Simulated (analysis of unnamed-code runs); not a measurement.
# H_i in Li₂O: formation energy and charge states

An H interstitial, placed behind an O atom, on its antibonding side (H_i) in Li₂O (Fm3̄m), in a supercell of 81 atoms. The total energies were computed with PBEsol in Quantum ESPRESSO. Formation energies are given with chemical potentials of the pure elements. Each straight piece belongs to one charge state, whose charge is the slope; dots mark the transition levels.

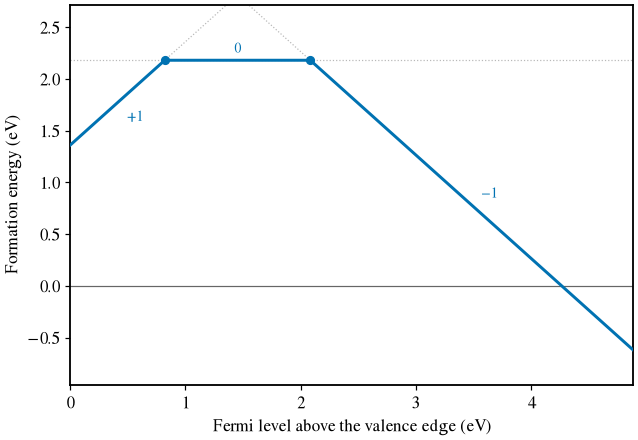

As the Fermi level rises through the gap, the lowest state goes +1 → 0 → −1. The transition levels are ε(+1/0) = 0.82 eV and ε(0/−1) = 2.08 eV, counted from the valence edge. The formation energy is negative above about 4.3 eV; the crystal would take up the defect until the Fermi level leaves that range.

Charge states from +1 to −1 were run. Only this site was run; in some charge states another one may be lower. The corrections for finite cell size reach 0.27 eV. The gap of 4.89 eV is that of PBEsol, which is as a rule too small; with a hybrid functional levels can move by an eV or more too. H is taken from the pure element. If one of its compounds is more stable under these conditions, the defect costs more, by the same amount in every charge state.

Measured cost of this study's runs, whether or not they are used above (Quantum ESPRESSO's pw.x and pp.x, relaxation of atoms and post-processing, Li54HO27, 82 atoms, cutoff 367.4 eV), all on 4 MPI ranks of Arm Neoverse N1, shared host:

| level | charge | wall time |
| --- | --- | --- |
| PBEsol | -1 | 28 min |
| PBEsol | +1 | 9.2 min |
| PBEsol, spin-polarised | 0 | 13 min |
